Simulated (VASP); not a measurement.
# Lattice of TiOs across functionals and dispersion corrections, part 2 of 3

Aim: relax TiOs at several levels and hold each cell against experiment. LASPH is on for some levels and off for others; the table marks which. The start is a cell from a database of measured crystal structures.

VASP 6.6.1, plane waves and PAW; the level of theory is named at each step.

Still holding for the runs below: The k-mesh is coarse for a metal.

So far. Step 2 (Relaxation with PBEsol): It ends with forces that vanish by symmetry and a pressure of -0.08 GPa. The volume lies -1.5 % from that of the database's start, which holds the thermal and zero-point expansion of its experiment. The conventional cell has a = 3.064 Å.

### 3. Relaxation with LDA

This step: LDA; plane waves and PAW (Os, Ti_sv) (VASP 6.6.1).

LDA, the lowest rung, knows the local density alone.

Input file INCAR:

```
SYSTEM = TiOs
PREC = Accurate
ENCUT = 520
EDIFF = 1E-06
NELM = 100
ISMEAR = -1
SIGMA = 0.05
LREAL = .FALSE.
ALGO = Normal
GGA = CA
NBANDS = 16
LORBIT = 11
LWAVE = .FALSE.
LCHARG = .FALSE.
KPAR = 2
IBRION = 2
NSW = 60
ISIF = 3
EDIFFG = -0.01
```

Input file POSCAR:

```
TiOs
1.0
    3.0800000000      0.0000000000      0.0000000000
    0.0000000000      3.0800000000      0.0000000000
    0.0000000000      0.0000000000      3.0800000000
Os Ti
1 1
Direct
    0.0000000000      0.0000000000      0.0000000000
    0.5000000000      0.5000000000      0.5000000000
```

Input file KPOINTS:

```
Automatic mesh
0
Gamma
7 7 7
0 0 0
```

Potentials, in the order of the species: Os and Ti_sv (PBE family, release 64).

The run is started by

```console
$ mpirun -np 2 vasp_std
```

The program printed:

```text
[banner, memory and clock lines left out]
running    2 mpi-ranks, on    1 nodes
 distrk:  each k-point on    1 cores,    2 groups
 distr:  one band on    1 cores,    1 groups

 POSCAR found type information on POSCAR OsTi
 POSCAR found :  2 types and       2 ions
 [... a notice as in an earlier step ...]

 LDA part: xc-table for (Slater(with rela. corr.)+CA(PZ))
 , standard interpolation
 POSCAR, INCAR and KPOINTS ok, starting setup
 FFT: planning ... GRIDC
 FFT: planning ... GRID_SOFT
 FFT: planning ... GRID
 WAVECAR not read
 entering main loop
       N       E                     dE             d eps       ncg     rms          rms(c)
DAV:   1     0.174036767615E+03    0.17404E+03   -0.10528E+04   656   0.144E+03
DAV:   2    -0.891984723103E+01   -0.18296E+03   -0.17745E+03   688   0.411E+02
DAV:   3    -0.244122121686E+02   -0.15492E+02   -0.15315E+02  1040   0.105E+02
DAV:   4    -0.250594349579E+02   -0.64722E+00   -0.64642E+00   736   0.174E+01
DAV:   5    -0.250897479745E+02   -0.30313E-01   -0.30310E-01   872   0.303E+00    0.172E+01
DAV:   6    -0.234746953314E+02    0.16151E+01   -0.10094E+01   720   0.341E+01    0.106E+01
DAV:   7    -0.230131616544E+02    0.46153E+00   -0.58647E+00   888   0.195E+01    0.439E+00
DAV:   8    -0.227492690550E+02    0.26389E+00   -0.13033E+00   736   0.112E+01    0.130E+00
DAV:   9    -0.227469478649E+02    0.23212E-02   -0.72651E-02   744   0.357E+00    0.334E-01
DAV:  10    -0.227477173353E+02   -0.76947E-03   -0.32450E-03   840   0.511E-01    0.165E-01
DAV:  11    -0.227478165098E+02   -0.99175E-04   -0.38650E-04   752   0.174E-01    0.517E-02
DAV:  12    -0.227477996051E+02    0.16905E-04   -0.89899E-05   808   0.102E-01    0.150E-02
DAV:  13    -0.227477993258E+02    0.27930E-06   -0.10193E-05   720   0.338E-02    0.657E-03
DAV:  14    -0.227477992870E+02    0.38726E-07   -0.13153E-06   416   0.147E-02
   1 F= -.22747799E+02 E0= -.22745585E+02  d E =-.227478E+02
 curvature:   0.00 expect dE= 0.000E+00 dE for cont linesearch  0.000E+00
 trial: gam= 0.00000 g(F)=  0.000E+00 g(S)=  0.169E+00 ort = 0.000E+00 (trialstep = 0.100E+01)
 search vector abs. value=  0.169E+00
 bond charge predicted
       N       E                     dE             d eps       ncg     rms          rms(c)
DAV:   1    -0.248226257685E+02   -0.20748E+01   -0.57198E+01   672   0.925E+01    0.156E+01
DAV:   2    -0.229475628763E+02    0.18751E+01   -0.76132E+00   832   0.366E+01    0.625E+00
DAV:   3    -0.227343465576E+02    0.21322E+00   -0.38332E+00   832   0.150E+01    0.412E+00
DAV:   4    -0.225256192263E+02    0.20873E+00   -0.12987E+00   752   0.119E+01    0.145E+00
DAV:   5    -0.225650558388E+02   -0.39437E-01   -0.11235E-01   776   0.274E+00    0.583E-01
DAV:   6    -0.225831910834E+02   -0.18135E-01   -0.34284E-02   984   0.828E-01    0.546E-01
DAV:   7    -0.225962853907E+02   -0.13094E-01   -0.16855E-02   864   0.945E-01    0.237E-01
DAV:   8    -0.225977231152E+02   -0.14377E-02   -0.55419E-03   976   0.399E-01    0.151E-01
DAV:   9    -0.225982156204E+02   -0.49251E-03   -0.56232E-04   872   0.162E-01    0.831E-02
DAV:  10    -0.225983208964E+02   -0.10528E-03   -0.32198E-04   976   0.935E-02    0.445E-02
DAV:  11    -0.225983206307E+02    0.26564E-06   -0.21810E-05   688   0.488E-02    0.123E-02
DAV:  12    -0.225983199482E+02    0.68254E-06   -0.99074E-07   512   0.113E-02
   2 F= -.22598320E+02 E0= -.22596006E+02  d E =0.149479E+00
[...]
3 F= -.22772469E+02 E0= -.22770008E+02  d E =-.246695E-01
 curvature:  -0.13 expect dE=-0.467E-04 dE for cont linesearch -0.467E-04
 ZBRENT: interpolating
 opt :   0.2897  next Energy=   -22.772513 (dE=-0.247E-01)
 bond charge predicted
       N       E                     dE             d eps       ncg     rms          rms(c)
DAV:   1    -0.227728232848E+02   -0.35438E-03   -0.68917E-03   664   0.106E+00    0.188E-01
DAV:   2    -0.227725929967E+02    0.23029E-03   -0.18998E-03   760   0.519E-01    0.877E-02
DAV:   3    -0.227725041504E+02    0.88846E-04   -0.10569E-03   832   0.244E-01    0.562E-02
DAV:   4    -0.227724695720E+02    0.34578E-04   -0.22712E-04   800   0.150E-01    0.151E-02
DAV:   5    -0.227724751398E+02   -0.55678E-05   -0.18978E-05   808   0.380E-02    0.637E-03
DAV:   6    -0.227724770774E+02   -0.19376E-05   -0.36602E-06   768   0.852E-03    0.669E-03
DAV:   7    -0.227724782205E+02   -0.11431E-05   -0.55844E-07   336   0.652E-03    0.463E-03
DAV:   8    -0.227724795979E+02   -0.13774E-05   -0.41623E-06   880   0.126E-02    0.249E-03
DAV:   9    -0.227724795929E+02    0.49918E-08   -0.41743E-07   344   0.482E-03
   4 F= -.22772480E+02 E0= -.22770014E+02  d E =-.246803E-01
 curvature:  -0.12 expect dE=-0.254E-05 dE for cont linesearch -0.254E-05
 trial: gam= 0.00000 g(F)=  0.896E-67 g(S)=  0.208E-04 ort =-0.188E-02 (trialstep = 0.858E+00)
 search vector abs. value=  0.208E-04
 reached required accuracy - stopping structural energy minimisation
```

It took 5.8 s on 2 MPI ranks of Intel Xeon 6975P-C (Granite Rapids), shared host; peak memory 0.26 GiB; 11 s of CPU time.

From OUTCAR (step 3):

```text
The static configuration has the point symmetry O_h .

 Found     20 irreducible k-points:

   NELECT =      20.0000    total number of electrons

 E-fermi :   9.5732

 k-point     1 :       0.0000    0.0000    0.0000
  band No.  band energies     occupation
    ...
      6       4.0038      2.00000
      7       4.0038      2.00000
      8       8.1469      2.00000
      9       8.1469      2.00000
     10       8.1469      2.00000
     11      11.3984      0.00000
     12      11.3984      0.00000
     13      13.3543      0.00000
     14      13.3543      0.00000
     15      13.3543      0.00000
    ...

 k-point     2 :       0.1429    0.0000    0.0000
  band No.  band energies     occupation
    ...
      6       4.2212      2.00000
      7       4.3573      2.00000
      8       8.0718      2.00000
      9       8.0718      2.00000
     10       8.3185      2.00000
     11      10.9417      0.00000
     12      11.5598      0.00000
     13      12.4848      0.00000
     14      12.4848      0.00000
     15      13.0764      0.00000
    ...

  Total        0.0169555      0.0169555      0.0169555     -0.0000000     -0.0000000      0.0000000
  in kB        0.9602253      0.9602253      0.9602253     -0.0000000     -0.0000000      0.0000000
  external PRESSURE =       0.9602253 kB  Pullay stress =       0.0000000 kB

  energy-cutoff  :      520.00
  volume of cell :       28.29
      direct lattice vectors                 reciprocal lattice vectors
     3.047069503 -0.000000000 -0.000000000     0.328184178 -0.000000000  0.000000000
     0.000000000  3.047069503  0.000000000     0.000000000  0.328184178  0.000000000
     0.000000000  0.000000000  3.047069503     0.000000000 -0.000000000  0.328184178

 POSITION                                       TOTAL-FORCE (eV/Angst)
 -----------------------------------------------------------------------------------
      0.00000      0.00000      0.00000        -0.000000      0.000000      0.000000
      1.52353      1.52353      1.52353         0.000000      0.000000      0.000000
 -----------------------------------------------------------------------------------
    total drift:                                0.000000      0.000000     -0.000000

  FREE ENERGIE OF THE ION-ELECTRON SYSTEM (eV)
  ---------------------------------------------------
  free  energy   TOTEN  =       -22.7724795929 eV

  energy  without entropy=      -22.7675483027  energy(sigma->0) =      -22.77001395

 total charge
# of ion       s       p       d       tot
------------------------------------------
    1        0.690   0.631   6.133   7.455
    2        2.257   6.250   1.958  10.465
--------------------------------------------------
tot          2.947   6.882   8.091  17.920

[... 8 parts as in an earlier step ...]

[... 5 further parts left out ...]
```

CONTCAR:

```
TiOs
   1.00000000000000
     3.0470695027099595   -0.0000000000000000   -0.0000000000000000
     0.0000000000000000    3.0470695027099595    0.0000000000000000
     0.0000000000000000    0.0000000000000000    3.0470695027099595
  Os              Ti
     1     1
Direct
     0.0000000000000000    0.0000000000000000    0.0000000000000000
     0.5000000000000000    0.5000000000000000    0.5000000000000000
```

The PAW data sets were made with PBE, though LDA sets exist; this is a small mismatch.

Relaxation path:

| step | energy less that of the first step (eV) | largest force (eV/Å) | pressure (GPa) | volume (Å³) |
| --- | --- | --- | --- | --- |
| 1 | 0.0000 | 0.0000 | -8.39 | 29.22 |
| 2 | 0.1495 | 0.0000 | 27.36 | 26.10 |
| 3 | -0.0247 | 0.0000 | -0.40 | 28.33 |
| 4 | -0.0247 | 0.0000 | 0.10 | 28.29 |

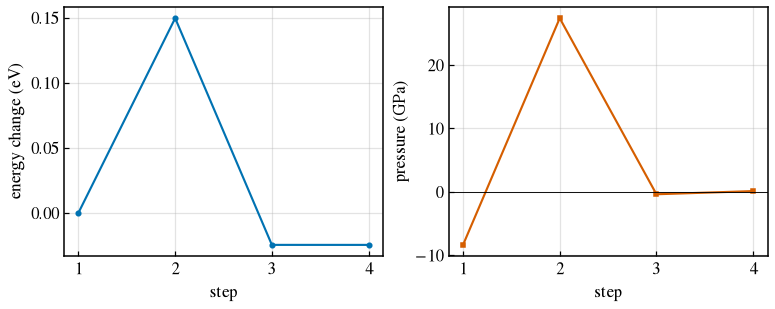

Energy and pressure along the relaxation.

| conventional cell, symmetrised | before | after | change |
| --- | --- | --- | --- |
| a (Å) | 3.080 | 3.047 | -1.1 % |
| b (Å) | 3.080 | 3.047 | -1.1 % |
| c (Å) | 3.080 | 3.047 | -1.1 % |
| volume (Å³/atom) | 14.61 | 14.15 | -3.2 % |

The relaxed structure:

```xyz
2
Lattice="3.0471 0.0000 0.0000 0.0000 3.0471 0.0000 0.0000 0.0000 3.0471" Properties=species:S:1:pos:R:3 pbc="T T T"
Os    0.0000    0.0000    0.0000
Ti    1.5235    1.5235    1.5235
```

This step gave:

```
free energy (TOTEN)             : -22.77 eV
energy at zero smearing         : -22.77 eV
Fermi energy                    : 9.573 eV
pressure                        : 0.09602 GPa
SCF cycles over all ionic steps : 51
```

It ends at 14.15 Å³/atom, -3.2 % from the start, with 0.10 GPa left. The conventional cell has a = 3.047 Å.

### 4. Relaxation with PBE

This step: PBE; plane waves and PAW (Os, Ti_sv) (VASP 6.6.1).

PBE, the usual starting point, adds the gradient of the density.

Edit INCAR of step 3 so:

```diff
@@ -9,3 +9,3 @@
 ALGO = Normal
-GGA = CA
+GGA = PE
 NBANDS = 16
```

POSCAR is that of step 3.

KPOINTS is that of step 3.

The run is started by

```console
$ mpirun -np 2 vasp_std
```

The program printed:

```text
[banner, memory and clock lines left out]
running    2 mpi-ranks, on    1 nodes
[...]
LDA part: xc-table for (Slater+PW92), standard interpolation
 POSCAR, INCAR and KPOINTS ok, starting setup
[...]
entering main loop
       N       E                     dE             d eps       ncg     rms          rms(c)
DAV:   1     0.177255481481E+03    0.17726E+03   -0.10556E+04   656   0.144E+03
DAV:   2    -0.629557690665E+01   -0.18355E+03   -0.17791E+03   696   0.412E+02
DAV:   3    -0.219037483774E+02   -0.15608E+02   -0.15437E+02  1048   0.106E+02
DAV:   4    -0.225374626654E+02   -0.63371E+00   -0.63325E+00   728   0.176E+01
[...]
DAV:  12    -0.205041816233E+02    0.24201E-04   -0.55625E-05   840   0.760E-02    0.131E-02
DAV:  13    -0.205041826496E+02   -0.10263E-05   -0.73730E-06   680   0.255E-02    0.618E-03
DAV:  14    -0.205041829303E+02   -0.28071E-06   -0.13498E-06   456   0.134E-02
   1 F= -.20504183E+02 E0= -.20502408E+02  d E =-.205042E+02
[...]
DAV:  10    -0.204805962895E+02   -0.13378E-04   -0.40131E-05   968   0.409E-02    0.684E-03
DAV:  11    -0.204805967233E+02   -0.43383E-06   -0.47802E-06   680   0.141E-02
   2 F= -.20480597E+02 E0= -.20479046E+02  d E =0.235862E-01
 trial-energy change:    0.023586  1 .order    0.022497   -0.036140    0.081134
 step:   0.2965(harm=  0.3082)  dis= 0.00000  next Energy=   -20.509513 (dE=-0.533E-02)
[...]
N       E                     dE             d eps       ncg     rms          rms(c)
DAV:   1    -0.207462202827E+02   -0.26562E+00   -0.58357E+00   664   0.294E+01    0.462E+00
DAV:   2    -0.205666129977E+02    0.17961E+00   -0.11544E+00   776   0.126E+01    0.207E+00
DAV:   3    -0.205299291542E+02    0.36684E-01   -0.66761E-01   832   0.583E+00    0.147E+00
DAV:   4    -0.205019862510E+02    0.27943E-01   -0.17551E-01   736   0.401E+00    0.387E-01
[...]
DAV:   9    -0.205094188502E+02   -0.15536E-04   -0.24220E-05   760   0.297E-02    0.269E-02
DAV:  10    -0.205094301231E+02   -0.11273E-04   -0.18487E-05   904   0.300E-02    0.868E-03
DAV:  11    -0.205094308936E+02   -0.77048E-06   -0.26605E-06   656   0.114E-02
   3 F= -.20509431E+02 E0= -.20507773E+02  d E =-.524796E-02
[...]
reached required accuracy - stopping structural energy minimisation
```

Elapsed: 5.2 s, on 2 MPI ranks; peak memory 0.26 GiB; 9.4 s of CPU time.

OUTCAR, selected parts (step 4):

```text
  Total       -0.0106202     -0.0106202     -0.0106202     -0.0000000      0.0000000      0.0000000
  in kB       -0.5736182     -0.5736182     -0.5736182     -0.0000000      0.0000000      0.0000000
  external PRESSURE =      -0.5736182 kB  Pullay stress =       0.0000000 kB

 POSITION                                       TOTAL-FORCE (eV/Angst)
 -----------------------------------------------------------------------------------
      0.00000      0.00000      0.00000         0.000000      0.000000      0.000000
      1.54778      1.54778      1.54778        -0.000000      0.000000      0.000000
 -----------------------------------------------------------------------------------
    total drift:                                0.000000      0.000000     -0.000000

  FREE ENERGIE OF THE ION-ELECTRON SYSTEM (eV)
  ---------------------------------------------------
  free  energy   TOTEN  =       -20.5094308936 eV

  energy  without entropy=      -20.5061142770  energy(sigma->0) =      -20.50777259

[... 2 parts as in an earlier step ...]

[... 2 further parts left out ...]
[key lines of the parts left out:]
E-fermi :   9.1941
```

Relaxation path:

| step | energy less that of the first step (eV) | largest force (eV/Å) | pressure (GPa) | volume (Å³) |
| --- | --- | --- | --- | --- |
| 1 | 0.0000 | 0.0000 | 3.88 | 29.22 |
| 2 | 0.0236 | 0.0000 | -8.27 | 30.74 |
| 3 | -0.0052 | 0.0000 | -0.06 | 29.66 |

| conventional cell, symmetrised | before | after | change |
| --- | --- | --- | --- |
| a (Å) | 3.080 | 3.096 | +0.5 % |
| b (Å) | 3.080 | 3.096 | +0.5 % |
| c (Å) | 3.080 | 3.096 | +0.5 % |
| volume (Å³/atom) | 14.61 | 14.83 | +1.5 % |

Final coordinates:

```cif
data_structure
_symmetry_space_group_name_H-M 'P 1'
_symmetry_Int_Tables_number 1
_cell_length_a 3.0956
_cell_length_b 3.0956
_cell_length_c 3.0956
_cell_angle_alpha 90.000
_cell_angle_beta 90.000
_cell_angle_gamma 90.000
_cell_volume 29.66
loop_
_atom_site_label
_atom_site_type_symbol
_atom_site_fract_x
_atom_site_fract_y
_atom_site_fract_z
_atom_site_occupancy
Os1 Os 0.00000 0.00000 0.00000 1
Ti2 Ti 0.50000 0.50000 0.50000 1
```

It ends at 14.83 Å³/atom, +1.5 % from the start, with -0.06 GPa left. The conventional cell has a = 3.096 Å.

### 5. Relaxation with r2SCAN

This step: r2SCAN; plane waves and PAW (Os, Ti_sv) (VASP 6.6.1).

r2SCAN adds the kinetic-energy density, costs more than a GGA and is run with LASPH.

Edit INCAR of step 4 so:

```diff
@@ -9,3 +9,4 @@
 ALGO = Normal
-GGA = PE
+METAGGA = R2SCAN
+LASPH = .TRUE.
 NBANDS = 16
```

POSCAR is that of step 4.

KPOINTS is that of step 4.

The run is started by

```console
$ mpirun -np 2 vasp_std
```

The program printed:

```text
[banner, memory and clock lines left out]
running    2 mpi-ranks, on    1 nodes
[...]
[... a notice as in an earlier step ...]

 LDA part: xc-table for (None), standard interpolation
 POSCAR, INCAR and KPOINTS ok, starting setup
[...]
entering main loop
       N       E                     dE             d eps       ncg     rms          rms(c)
DAV:   1     0.138163216939E+03    0.13816E+03   -0.10835E+04   648   0.148E+03
DAV:   2    -0.556339131078E+02   -0.19380E+03   -0.18797E+03   696   0.430E+02
DAV:   3    -0.730018003037E+02   -0.17368E+02   -0.17161E+02  1072   0.113E+02
DAV:   4    -0.737503288100E+02   -0.74853E+00   -0.74719E+00   752   0.191E+01
[...]
DAV:  14    -0.676176405771E+02   -0.15645E-05   -0.45035E-06   696   0.239E-02    0.481E-03
DAV:  15    -0.676176416002E+02   -0.10231E-05   -0.34226E-07   352   0.698E-03    0.145E-03
DAV:  16    -0.676176415417E+02    0.58529E-07   -0.10793E-07   344   0.343E-03
   1 F= -.67617642E+02 E0= -.67616327E+02  d E =-.676176E+02
[...]
DAV:   9    -0.676137413707E+02   -0.35476E-05   -0.10423E-05   712   0.275E-02    0.748E-03
DAV:  10    -0.676137413269E+02    0.43823E-07   -0.50698E-07   432   0.574E-03
   2 F= -.67613741E+02 E0= -.67612411E+02  d E =0.390021E-02
 trial-energy change:    0.003900  1 .order    0.003726   -0.004940    0.012391
 step:   0.2730(harm=  0.2850)  dis= 0.00000  next Energy=   -67.618312 (dE=-0.671E-03)
[...]
N       E                     dE             d eps       ncg     rms          rms(c)
DAV:   1    -0.676489847540E+02   -0.35243E-01   -0.82607E-01   640   0.118E+01    0.171E+00
DAV:   2    -0.676258803649E+02    0.23104E-01   -0.15308E-01   752   0.491E+00    0.744E-01
DAV:   3    -0.676198343990E+02    0.60460E-02   -0.71833E-02   824   0.189E+00    0.477E-01
DAV:   4    -0.676175171022E+02    0.23173E-02   -0.23234E-02   816   0.140E+00    0.154E-01
[...]
DAV:   8    -0.676183029027E+02   -0.17579E-04   -0.35840E-05   864   0.569E-02    0.141E-02
DAV:   9    -0.676183087298E+02   -0.58272E-05   -0.10907E-05   928   0.249E-02    0.495E-03
DAV:  10    -0.676183089126E+02   -0.18273E-06   -0.69322E-07   400   0.836E-03
   3 F= -.67618309E+02 E0= -.67616992E+02  d E =-.667371E-03
[...]
reached required accuracy - stopping structural energy minimisation
```

Elapsed: 20 s, on 2 MPI ranks; peak memory 0.28 GiB; 39 s of CPU time.

OUTCAR, selected parts (step 5):

```text
  Total        0.0026446      0.0026446      0.0026446      0.0000000      0.0000000     -0.0000000
  in kB        0.1442725      0.1442725      0.1442725      0.0000000      0.0000000     -0.0000000
  external PRESSURE =       0.1442725 kB  Pullay stress =       0.0000000 kB

 POSITION                                       TOTAL-FORCE (eV/Angst)
 -----------------------------------------------------------------------------------
      0.00000      0.00000      0.00000         0.000000      0.000000      0.000000
      1.54265      1.54265      1.54265        -0.000000      0.000000      0.000000
 -----------------------------------------------------------------------------------
    total drift:                                0.000000      0.000000     -0.000000

  FREE ENERGIE OF THE ION-ELECTRON SYSTEM (eV)
  ---------------------------------------------------
  free  energy   TOTEN  =       -67.6183089126 eV

  energy  without entropy=      -67.6156751975  energy(sigma->0) =      -67.61699206

[... 2 parts as in an earlier step ...]

[... 2 further parts left out ...]
[key lines of the parts left out:]
E-fermi :   9.2019
```

[end of part 2 of 3]

[Lines on the potential files, build, host, timing and source positions are cut from VASP's logs without a mark.]

[Logs are printed without paths, hosts, clocks, repeated set-up lines and the standing remarks that a program may print on its own settings, such as how far it seeks lower states.]

[Hosts, paths, dates, database ids (printed as entryN), source tags and the programs' standing remarks are cut or masked in the printed files.]

[A measured line is paired with the nearest computed mode of its activity, which favours agreement.]

[In band tables of VASP the shares of atoms and orbitals are scaled to a sum of 1 inside the atoms' spheres.]
